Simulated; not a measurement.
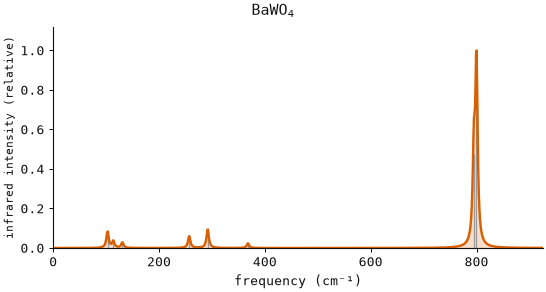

The plot gives the computed infrared spectrum of the zone-centre phonons for BaWO₄, space group I4_1/a (No. 88). Lines are broadened by Lorentzians of 5.3 cm⁻¹ full width; the spectrum is scaled to its strongest line. These are zero-field (TO) frequencies; inactive modes don't show.

Starting cell:
```cif
data_structure
_symmetry_space_group_name_H-M 'P 1'
_symmetry_Int_Tables_number 1
_cell_length_a 7.4248
_cell_length_b 7.4248
_cell_length_c 7.4248
_cell_angle_alpha 135.647
_cell_angle_beta 135.647
_cell_angle_gamma 64.527
_cell_volume 197.26
loop_
_atom_site_label
_atom_site_type_symbol
_atom_site_fract_x
_atom_site_fract_y
_atom_site_fract_z
_atom_site_occupancy
Ba1 Ba 0.25000 0.75000 0.50000 1
Ba2 Ba 0.50000 0.50000 0.00000 1
W1 W 0.75000 0.25000 0.50000 1
W2 W 0.00000 0.00000 0.00000 1
O1 O 0.15175 0.04898 0.35967 1
O2 O 0.68931 0.79208 0.64033 1
O3 O 0.06069 0.45792 0.85967 1
O4 O 0.54208 0.40175 0.60277 1
O5 O 0.20792 0.84825 0.89723 1
O6 O 0.95102 0.31069 0.10277 1
O7 O 0.79898 0.93931 0.39723 1
O8 O 0.59825 0.20102 0.14033 1
```

Method: perturbation theory at the zone centre of a relaxed insulator, optical modes (intensities summed over a level), dielectric tensors and Born charges, a negative frequency is imaginary, spin-unpolarised plane waves. Level: PBEsol.

```tsv
setting	value
periodic directions	3
potentials	PAW
wave cutoff	420 eV
k mesh	6×6×6
```

Question: Which are the strongest infrared lines?

Answer: The strongest infrared line is at 799.8 cm⁻¹, followed by 794.9 (48 % of it), 291.9 (10 % of it) and 102.6 (9 % of it).

The PBEsol phonon run behind this needed 7.3 min of wall time on 4 threads of AMD EPYC 9R45 (Zen 5), with a peak memory of 4.9 GiB. Launch command: `dft run input.yaml --threads 4 --pin off --max-ram 7372MiB --backend cpu --events-out ev --progress --plain --runs-dir out`. The host was shared, so the time is rough. The program was a development build.
